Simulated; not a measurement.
**Angle-resolved view of monolayer CaHI**

How far below the vacuum do the levels of monolayer CaHI lie, and where along the normal do they sit?

Method: DFT, PBEsol, plane-wave PAW, default files, scalar-relativistic, in the first sound run; inputs show where later runs differ.

### 1. Starting point

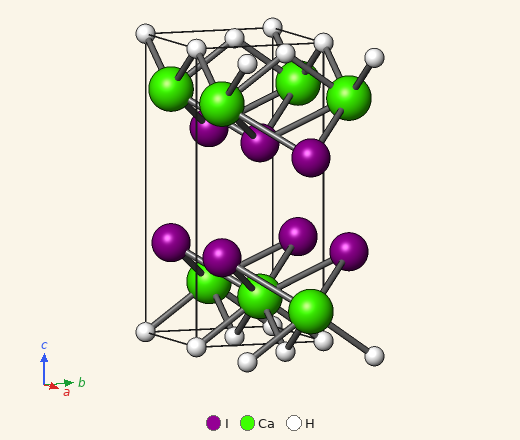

The starting structure, seen slightly off an axis (iodine purple, calcium green, hydrogen white). 2×1×1 cells are drawn. Some periodic images of atoms are drawn too.

### 2. The crystal that the slab is cut from

The crystal itself, as given and without relaxation, is the reference for what the surface changes.

The input, input.yaml:

```yaml
crystal:
  lattice:
    - [4.071, 0.0, 0.0]
    - [0.0, 4.071, 0.0]
    - [0.0, 0.0, 8.941]
  atoms:
    - { symbol: I, position: [0.5, 0.0, 0.325] }
    - { symbol: I, position: [0.0, 0.5, 0.675] }
    - { symbol: Ca, position: [0.5, 0.0, 0.84] }
    - { symbol: Ca, position: [0.0, 0.5, 0.16] }
    - { symbol: H, position: [0.5, 0.5, 0.0] }
    - { symbol: H, position: [0.0, 0.0, 0.0] }
kpoints:
  mp_grid: { grid: [6, 6, 4] }
scf:
  occupations: { method: fermi_dirac, width: 0.02 }
  n_extra_bands: 4
hamiltonian:
  xc: pbesol
  pseudopotentials: { kind: paw }
output:
  forces: true
  stress: true
```

Launch:

```console
$ dft run input.yaml --threads 2 --pin off --max-ram 4096MiB --backend cpu --events-out ev --progress --plain --runs-dir out
```

Numbers of over 12 decimals in the logs are rounded to 6 here.

Log:

```text
scf.n_extra_bands = 4 over 28 filled bands (N_el = 56.0): the run solves 32 bands
Engine: dft, aarch64-unknown-linux-gnu
Pseudopotentials: kind: paw
Pseudopotential: I, paw, valence charge 17, recommended cutoff 420 eV (normal), I.paw
Pseudopotential: Ca, paw, valence charge 10, recommended cutoff 420 eV (normal), Ca.paw
Pseudopotential: H, paw, valence charge 1, recommended cutoff 420 eV (normal), H.paw
Functional definition: PBEsol
  exchange = pbesol_x
  correlation = pbesol_c
Crystal: 6 atoms, lattice volume = 148.180 Å³
Basis set: ecut = 420 eV, 2925 PW (Γ), exchange–correlation on 60×60×120 points (8 copies of the dense FFT grid, shifted against one another)
Bands: 32, of which v1, the nominal top of the filled ones, is band 28 counted from 1 (27 counted from 0)
Symmetry: 16 space group operations
Space group: P4/nmm (ITA 129), of the structure as read, at distance tolerance 5.3e-5 Å
k-points: 30 of 144
Non-local potential: I, projectors of the file, l = 0: 2, l = 1: 2, l = 2: 2, l = 3: 2
Non-local potential: Ca, projectors of the file, l = 0: 3, l = 1: 2, l = 2: 2
Non-local potential: H, projectors of the file, l = 0: 2, l = 1: 1
PAW form: soft (Blöchl's): semilocal exchange-correlation on the pseudo side does not see the compensation charge
PAW frozen core: I, regenerated for the run's functional, and the local potential with it (the file was generated under x = pbe(κ = 0.804, μ = 0.219515), c = pbe(β = 0.066725))
PAW frozen core: Ca, regenerated for the run's functional, and the local potential with it (the file was generated under x = pbe(κ = 0.804, μ = 0.219515), c = pbe(β = 0.066725))
PAW one-centre angular grid: I, 590 points (default); XC on 64 Gauss nodes
PAW one-centre angular grid: Ca, 110 points (default); XC on 64 Gauss nodes
PAW one-centre angular grid: H, 110 points (default); XC on 64 Gauss nodes
Initial density: superposition of atomic densities (neutral atoms: chi_scale 0, normalization atom), corrected by the library's trained network
Initial wavefunctions: pseudopotential atomic-orbital guess
Functional: x = pbesol(κ = 0.804, μ = 0.123457), c = pbesol(β = 0.046)
SCF iter   1: F=—  HF=-18489.963916 eV  |F-HF|=—  |Δ(HF+E_count)|=         —  Δρ=4.38e-3  dr2=2.56e-2  ethr=1.77e-3  ⟨swp⟩=11.8  Hψ=5598  notcnv=0
preconditioner: auto → Resta (q_TF=auto, 2.320 Å⁻¹)  ε∞=4.0  [insulator: Δε(μ)=3.171 eV  Ē_g=7.831 eV  σ=0.020 eV  W_gap=1.00  n_scr=38 (ndim 8)  ℏωp=13.6 eV  f_vac=0.018  D(μ)=0.00/eV (n_scr^D=0)  ε∞_Penn≈4.0]
SCF iter   2: F=—  HF=-18489.957424 eV  |F-HF|=—  |Δ(HF+E_count)|=   6.49e-3  Δρ=2.18e-3  dr2=6.80e-3  ethr=4.57e-5  ⟨swp⟩=2.9  Hψ=1547  notcnv=0
SCF iter   3: F=—  HF=-18489.956276 eV  |F-HF|=—  |Δ(HF+E_count)|=   1.15e-3  Δρ=3.03e-4  dr2=2.00e-4  ethr=1.21e-5  ⟨swp⟩=2.3  Hψ=1395  notcnv=0
SCF iter   4: F=—  HF=-18489.956268 eV  |F-HF|=—  |Δ(HF+E_count)|=   8.04e-6  Δρ=1.24e-4  dr2=2.16e-5  ethr=3.57e-7  ⟨swp⟩=2.2  Hψ=1784  notcnv=0
SCF iter   5: F=—  HF=-18489.956320 eV  |F-HF|=—  |Δ(HF+E_count)|=   5.19e-5  Δρ=2.77e-5  dr2=1.70e-6  ethr=3.85e-8  ⟨swp⟩=2.0  Hψ=1210  notcnv=0
SCF iter   6: F=—  HF=-18489.956322 eV  |F-HF|=—  |Δ(HF+E_count)|=   1.33e-6  Δρ=8.35e-6  dr2=1.12e-7  ethr=3.04e-9  ⟨swp⟩=2.1  Hψ=1442  notcnv=0
SCF iter   7: F=-18489.956322 eV  HF=-18489.956322 eV  |F-HF|=4.34e-9  |Δ(HF+E_count)|=   9.05e-8  Δρ=2.63e-6  dr2=1.23e-8  ethr=1.79e-10  ⟨swp⟩=4.1  Hψ=3251  notcnv=0
SCF 1 converged in 7 iterations: F = -18489.956322 eV  dr2 = 1.23e-8
  greatest PAW one-centre occupation: 0.999 electrons in one spin orbital (limit 2), on the I atom at site 1 (counted from 0), in its partial waves of l = 2
SCF converged after 7 iterations
Free energy (F): -18489.956322 eV
Harris-Foulkes:  -18489.956322 eV  (|F-HF|=4.34e-9)
Internal energy: -18489.956322 eV  (E = F + TS)
E sigma→0 (E₀):  -18489.956322 eV
Fermi energy:    6.576929 eV
--- Per-component energies (eV) ---
  E_band       = -1070.806764
  E_kinetic    = 956.819079
  E_local      = -5565.591078  (includes V_loc(G=0)·N_el)
  E_nonlocal   = -45.837797
  E_hartree    = 2584.768506
  E_xc         = -542.745424
  E_vxc        = -619.343451  (∫ρ·V_xc dr)
  E_paw        = -11148.361843  (= ΣΔE_a)
  E_vpaw       = -966.391376  (= ΣTr[D̂ρ^β])
  E_aug_tail   = -0.002162  (compensation charges beyond the density's cutoff)
  E_ewald      = -4730.067476
  E_core_change = 1.061873  (= ΣΔE_core)
  E_smearing   = -0.000000  (= −TS)
  E_closure    = 0.000000  (closes the sum)
  Σ components = -18489.956322   (vs F -18489.956322, Δ=0.00e0)
--- Forces (eV/Å), atoms counted from 1 ---
  atom   1  I      0.00000000     0.00000000    -0.04591911
  atom   2  I      0.00000000     0.00000000     0.04591911
  atom   3  Ca     0.00000000     0.00000000     0.85414425
  atom   4  Ca     0.00000000     0.00000000    -0.85414425
  atom   5  H      0.00000000     0.00000000     0.00000000
  atom   6  H      0.00000000     0.00000000    -0.00000000
  max |Σ_I F_I| component: 1.63e-19 eV/Å
--- Stress (GPa, compression-positive) ---
       -2.685218       0.000000       0.000000
        0.000000      -2.685218       0.000000
        0.000000       0.000000      -2.939356
  P = ⅓ Tr σ = -2.7699 GPa (-27.699 kbar)
```

It took 3.4 s on 2 threads of Arm Neoverse V2, shared host; peak memory 0.44 GiB; 6.7 s of CPU time.

The column dr2 measures how far the density is from self-consistency, as an energy; F and HF (Harris–Foulkes) agree once it is small.

Numbers from this step:

```yaml
free_energy: -18489.9563 eV
fermi_energy: 6.577 eV
gap_by_band_count: 3.226 eV
symmetry_operations: 16
pressure: -2.770 GPa
```

Forces of up to 0.85 eV/Å remain, so this geometry is not at rest at this level. At -2.8 GPa the cell is away from the equilibrium volume of this level: left free, it would shrink.

### 3. Relaxation

System of this step: CaHI. The cell holds 6 atoms: 2 I, 2 Ca and 2 H. Its edges and angles: a = 4.071 Å, b = 4.071 Å, c = 20.812 Å, α = 90.0°, β = 90.0°, γ = 90.0°. It derives from CaHI. How the cell was made: sheets cut from a layered crystal; 1 sheet. Regions: L1, 1 atom (1 I); L2, 1 atom (1 Ca); L3, 2 atoms (2 H); rest, 2 atoms (1 Ca and 1 I). Vacuum lies along c.

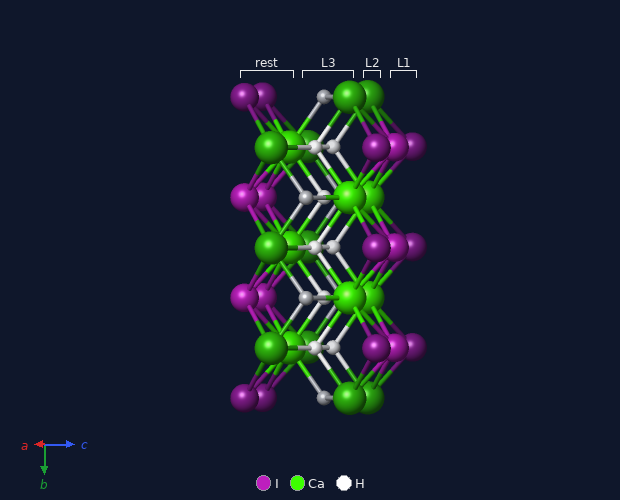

The cell of this step (iodine pink, calcium green, hydrogen white). 1×2×1 cells are drawn. Some periodic images of atoms are drawn too.

The cut or typed positions aren't at rest, and spectra shift with geometry, so the relaxation comes first. A dispersion term is on.

The input, input.yaml:

```yaml
crystal:
  lattice:
    - [4.071, 0.0, 0.0]
    - [0.0, 4.071, 0.0]
    - [0.0, 0.0, 20.81165]
  atoms:
    - { symbol: I, position: [0.5, 0.0, 0.639624922] }
    - { symbol: Ca, position: [0.0, 0.5, 0.568738423] }
    - { symbol: H, position: [0.5, 0.5, 0.5] }
    - { symbol: H, position: [0.0, 0.0, 0.5] }
    - { symbol: Ca, position: [0.5, 0.0, 0.431261577] }
    - { symbol: I, position: [0.0, 0.5, 0.360375078] }
kpoints:
  mp_grid: { grid: [6, 6, 1] }
scf:
  occupations: { method: fermi_dirac, width: 0.02 }
  n_extra_bands: 8
hamiltonian:
  xc: pbesol
  pseudopotentials: { kind: paw }
  dispersion: d3bj
output:
  forces: true
  write_potential: true
  volumetric_format: []
relax:
  f_tol: 0.03
  max_steps: 45
  cell: { fix: [c, alpha, beta] }
```

Log:

```text
[...]
Crystal: 6 atoms, lattice volume = 344.912 Å³
Basis set: ecut = 420 eV, 6757 PW (Γ), exchange–correlation on 60×60×288 points (8 copies of the dense FFT grid, shifted against one another)
Bands: 36, of which v1, the nominal top of the filled ones, is band 28 counted from 1 (27 counted from 0)
Symmetry: 16 space group operations
[...]
k-points: 10 of 36
[...]
SCF iter   1: F=—  HF=-18490.856935 eV  |F-HF|=—  |Δ(HF+E_count)|=         —  Δρ=2.71e-3  dr2=2.29e-2  ethr=1.77e-3  ⟨swp⟩=17.6  Hψ=2737  notcnv=0  defer=2
[...]
SCF iter   7: F=-18490.853732 eV  HF=-18490.853732 eV  |F-HF|=4.79e-8  |Δ(HF+E_count)|=   9.16e-7  Δρ=2.48e-6  dr2=5.53e-8  ethr=1.79e-10  ⟨swp⟩=9.1  Hψ=2519  notcnv=0
SCF 1 converged in 7 iterations: F = -18490.853732 eV  dr2 = 5.53e-8
[...]
relax step   1: F+E_penalty+E_count = -18490.85373193 eV  Δ(F+E_penalty+E_count) = +0.000e0 eV  max|allowed force component| = 9.410e-1 eV/Å  Δτ_max = 0.0000 Å  P = -1.643 GPa  Ω = 344.912 Å³  fix = [c, alpha, beta]  reactions: c -1.464 GPa  (7 SCF iters, dr2 threshold 1.00e-7 eV, accepted)
Crystal: 6 atoms, lattice volume = 333.799 Å³
Basis set: ecut = 420 eV, 6533 PW (Γ), exchange–correlation on 60×60×288 points (8 copies of the dense FFT grid, shifted against one another)
[...]
iter 1 solved again at ethr=5.57e-5 eV; its pass at ethr=3.10e-3 eV (dr2=3.12e-2 eV) is discarded
[...]
SCF iter   6: F=-18491.174000 eV  HF=-18491.173999 eV  |F-HF|=3.44e-7  |Δ(HF+E_count)|=   5.11e-6  Δρ=7.50e-6  dr2=1.92e-7  ethr=1.07e-9  ⟨swp⟩=11.0  Hψ=2552  notcnv=0
SCF 2 converged in 6 iterations: F = -18491.174000 eV  dr2 = 1.92e-7
relax step   2: F+E_penalty+E_count = -18491.17399957 eV  Δ(F+E_penalty+E_count) = -3.203e-1 eV  max|allowed force component| = 3.236e-1 eV/Å  Δτ_max = 0.1949 Å  P = -1.118 GPa  Ω = 333.799 Å³  energy of the carried Pulay correction = +9.944e-4 eV  fix = [c, alpha, beta]  reactions: c -0.935 GPa  (6 SCF iters, dr2 threshold 6.00e-7 eV, accepted)
Crystal: 6 atoms, lattice volume = 323.453 Å³
Basis set: ecut = 420 eV, 6389 PW (Γ), exchange–correlation on 60×60×288 points (8 copies of the dense FFT grid, shifted against one another)
[...]
SCF iter   6: F=-18491.261285 eV  HF=-18491.261285 eV  |F-HF|=7.93e-8  |Δ(HF+E_count)|=   1.47e-6  Δρ=3.49e-6  dr2=5.67e-8  ethr=1.07e-9  ⟨swp⟩=10.7  Hψ=2480  notcnv=0
SCF 3 converged in 6 iterations: F = -18491.261285 eV  dr2 = 5.67e-8
relax step   3: F+E_penalty+E_count = -18491.26128509 eV  Δ(F+E_penalty+E_count) = -8.729e-2 eV  max|allowed force component| = 2.020e-1 eV/Å  Δτ_max = 0.0936 Å  P = -0.314 GPa  Ω = 323.453 Å³  energy of the carried Pulay correction = +1.950e-3 eV  fix = [c, alpha, beta]  reactions: c -0.259 GPa  (6 SCF iters, dr2 threshold 6.00e-7 eV, accepted)
[...]
relax step   4: F+E_penalty+E_count = -18491.27520445 eV  Δ(F+E_penalty+E_count) = -1.392e-2 eV  max|allowed force component| = 3.150e-2 eV/Å  Δτ_max = 0.0448 Å  P = +0.021 GPa  Ω = 320.014 Å³  energy of the carried Pulay correction = +2.274e-3 eV  fix = [c, alpha, beta]  reactions: c +0.072 GPa  (5 SCF iters, dr2 threshold 6.00e-7 eV, accepted)
[...]
relax step   5: F+E_penalty+E_count = -18491.27579796 eV  Δ(F+E_penalty+E_count) = -5.935e-4 eV  max|allowed force component| = 3.589e-3 eV/Å  Δτ_max = 0.0151 Å  P = -0.007 GPa  Ω = 319.452 Å³  energy of the carried Pulay correction = +2.327e-3 eV  fix = [c, alpha, beta]  reactions: c +0.007 GPa  (5 SCF iters, dr2 threshold 6.20e-8 eV, accepted)
Basis set: ecut = 420 eV, 6285 PW (Γ), exchange–correlation on 54×54×288 points (8 copies of the dense FFT grid, shifted against one another)
[...]
SCF iter   1: F=—  HF=-18491.273514 eV  |F-HF|=—  |Δ(HF+E_count)|=         —  Δρ=6.69e-5  dr2=2.22e-6  ethr=1.31e-5  ⟨swp⟩=4.1  Hψ=3403  notcnv=0
eigensolver tolerance schedule: the retry pair's looser diagonalisation over-reported the residual by 3304.32 of it (diagonalisation noise at an unbounded share of the residual, at the tolerance the schedule requests for it); recorded, not acted on — ethr = c·dr2/N_el stays at c = 1.0e-1
[...]
SCF iter   2: F=—  HF=-18491.273704 eV  |F-HF|=—  |Δ(HF+E_count)|=   1.90e-4  Δρ=3.22e-5  dr2=8.87e-7  ethr=3.97e-9  ⟨swp⟩=3.9  Hψ=852  notcnv=0
[...]
SCF iter   7: F=-18491.273705 eV  HF=-18491.273705 eV  |F-HF|=2.91e-11  |Δ(HF+E_count)|=  2.91e-11  Δρ=6.81e-8  dr2=1.21e-11  ethr=1.00e-12  ⟨swp⟩=9.2  Hψ=1909  notcnv=0
SCF 6 converged in 7 iterations: F = -18491.273705 eV  dr2 = 1.21e-11
relax step   6: F+E_penalty+E_count = -18491.27370530 eV  Δ(F+E_penalty+E_count) = +2.093e-3 eV  max|allowed force component| = 3.587e-3 eV/Å  Δτ_max = 0.0000 Å  P = -0.009 GPa  Ω = 319.452 Å³  fix = [c, alpha, beta]  reactions: c +0.006 GPa  stress off target by 1.70e-2 GPa on what of the cell is left free  SCF on the basis re-selected at this cell (its energy is not comparable with the rows above)  (7 SCF iters)
basis re-selected at this cell: Δ(F+E_penalty+E_count) = +2.093e-3 eV, ΔP = -0.003 GPa vs the last step (what re-selecting the basis moved, of the pressure what is left beyond the Pulay correction that the steps carried, after the strain that the cell walked since its last selection, with what the two solves' SCF thresholds leave and, on support functions, any second-order correction that the steps lacked; it is no measure of the basis error at this ecutwfc). The dense FFT grid was sized anew with the basis: this SCF ran on 27×27×144 points, the steps before it on 30×30×144, so part of this shift can come from that change (see relax.cell in the input reference). [rest of the remark cut]
SCF converged after 7 iterations
Free energy (F): -18491.273705 eV
[...]
Internal energy: -18491.273705 eV  (E = F + TS)
E sigma→0 (E₀):  -18491.273705 eV
Fermi energy:    0.545245 eV
[...]
--- Forces (eV/Å), atoms counted from 1 ---
  atom   1  I      0.00000000     0.00000000     0.00358651
  atom   2  Ca     0.00000000     0.00000000     0.00296882
  atom   3  H      0.00000000     0.00000000     0.00000000
  atom   4  H      0.00000000     0.00000000    -0.00000000
  atom   5  Ca     0.00000000     0.00000000    -0.00296882
  atom   6  I      0.00000000     0.00000000    -0.00358651
  max |Σ_I F_I| component: 4.34e-19 eV/Å
--- Stress (GPa, compression-positive) ---
       -0.017004       0.000000       0.000000
        0.000000      -0.017004       0.000000
        0.000000       0.000000       0.005966
  P = ⅓ Tr σ = -0.0093 GPa (-0.093 kbar)
--- Band table (eV; the first three rows and the last of 10) ---
  k-point 0: bands = [... 24 lower, -1.5215, -1.5215, -1.4925, -1.4925, 2.3996, 3.0200, 3.6422, 3.6422, ... 4 higher]
  k-point 1: bands = [... 24 lower, -1.8428, -1.4828, -1.4651, -1.4463, 2.7772, 2.8769, 3.4151, 3.4521, ... 4 higher]
  k-point 2: bands = [... 24 lower, -2.1181, -1.5755, -1.4008, -1.3650, 2.8035, 3.0466, 3.3016, 3.8971, ... 4 higher]
  k-point 9: bands = [... 24 lower, -2.6374, -2.6374, -2.4265, -2.4265, 2.5646, 2.5646, 4.0232, 4.0232, ... 4 higher]
--- Relaxed structure (5 steps of the walk, 5 accepted, 1 SCFs on fresh bases) ---
  F+E_penalty+E_count = -18491.27370530 eV   max|allowed force component| = 3.587e-3 eV/Å   (the final SCF, on the basis selected at the relaxed cell)
  cell:  # Å, volume = 319.4521 Å³
    - [3.917866, 0, 0.0]
    - [0, 3.917866, 0.0]
    - [0.0, 0.0, 20.81165]
  atoms:
    - { symbol: I, position: [0.5, 0, 0.631514] }
    - { symbol: Ca, position: [0, 0.5, 0.556802] }
    - { symbol: H, position: [0.5, 0.5, 0.5] }
    - { symbol: H, position: [0, 0, 0.5] }
    - { symbol: Ca, position: [0.5, 0, 0.443198] }
    - { symbol: I, position: [0, 0.5, 0.368486] }
```

It took 20 s on 2 threads; peak memory 0.58 GiB; 38 s of CPU time.

Relaxation path:

```csv
step,energy less that of the first step (eV),largest force component (eV/Å),pressure (GPa),volume (Å³)
1,0.0000,0.9410,-1.64,344.91
2,-0.3203,0.3236,-1.12,333.80
3,-0.4076,0.2020,-0.31,323.45
4,-0.4215,0.0315,0.02,320.01
5,-0.4221,0.0036,-0.01,319.45
6*,-0.4200,0.0036,-0.01,319.45
```

Relaxation steps marked * repeat the geometry before them on a plane-wave basis chosen anew for their cell, so energy and pressure can jump there.

Forces are held to the 16 operations that the run works with; a distortion that breaks them can't arise in this run.

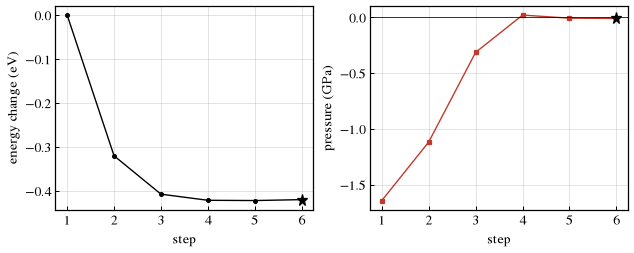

Energy and pressure along the relaxation. Stars mark steps on a basis chosen anew.

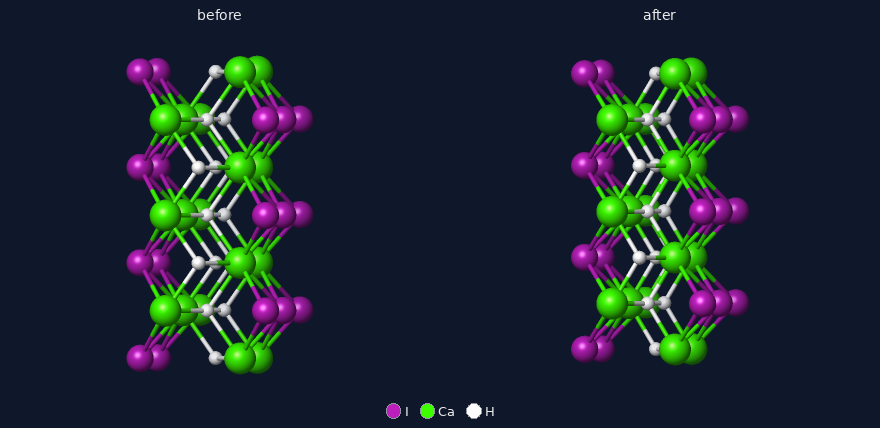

The structure before and after the relaxation, drawn at the same scale.

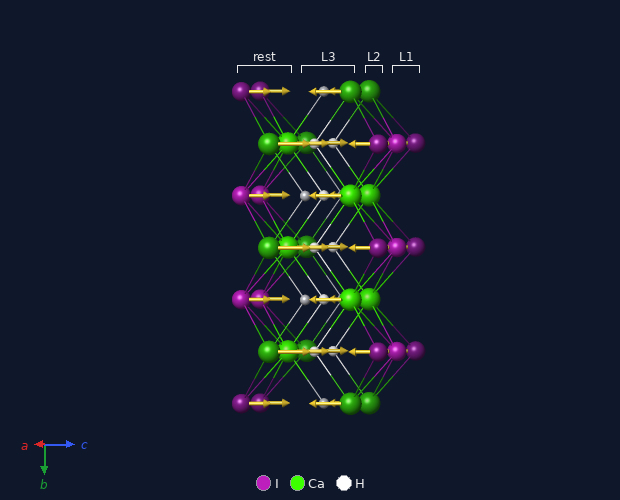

Displacements in the relaxation, exaggerated, measured against the changing cell; the longest in the cell stands for 0.25 Å. 1×2×1 cells are drawn. Some periodic images of atoms are drawn too.

```csv
cell as run,before,after,change
a (Å),4.071,3.918,-3.8 %
b (Å),4.071,3.918,-3.8 %
```

The atoms that moved most (Å, along periodic axes as changes of fractional coordinates times the final cell, across vacuum about the mean position):

```csv
atom,dx,dy,dz,length
Ca2,0.000,0.000,-0.248,0.248
Ca5,0.000,0.000,0.248,0.248
I6,0.000,0.000,0.169,0.169
I1,0.000,0.000,-0.169,0.169
```

The relaxed structure:

```cif
data_structure
_symmetry_space_group_name_H-M 'P 1'
_symmetry_Int_Tables_number 1
_cell_length_a 3.9179
_cell_length_b 3.9179
_cell_length_c 20.8117
_cell_angle_alpha 90.000
_cell_angle_beta 90.000
_cell_angle_gamma 90.000
_cell_volume 319.45
loop_
_atom_site_label
_atom_site_type_symbol
_atom_site_fract_x
_atom_site_fract_y
_atom_site_fract_z
_atom_site_occupancy
I1 I 0.50000 0.00000 0.63151 1
Ca2 Ca 0.00000 0.50000 0.55680 1
H3 H 0.50000 0.50000 0.50000 1
H4 H 0.00000 0.00000 0.50000 1
Ca5 Ca 0.50000 0.00000 0.44320 1
I6 I 0.00000 0.50000 0.36849 1
```

This step gave:

```yaml
free_energy: -18491.2737 eV
fermi_energy: 0.5452 eV
pressure: -0.009348 GPa
gap_on_the_k_mesh: 3.744 eV
ionisation_potential_upper_face: 6.443 eV
upper_vacuum_level_less_the_lowest_empty_level_kohn_sham_affinity: 2.699 eV
ionisation_potential_lower_face: 6.443 eV
```

The relaxation ends with a largest force component of 0.0036 eV/Å.

(Part 1 of 4 ends here.)

[Logs are printed without paths, hosts, clocks, repeated set-up lines and the standing remarks that a program may print on its own settings, such as how far it seeks lower states.]

[Hosts, paths, dates, database ids (printed as entryN), source tags and the programs' standing remarks are cut or masked in the printed files.]

[Maps of the electrostatic potential energy from the program leave out the sawtooth potential of an applied field or a dipole correction, so their vacuum need not be flat; work functions include it.]
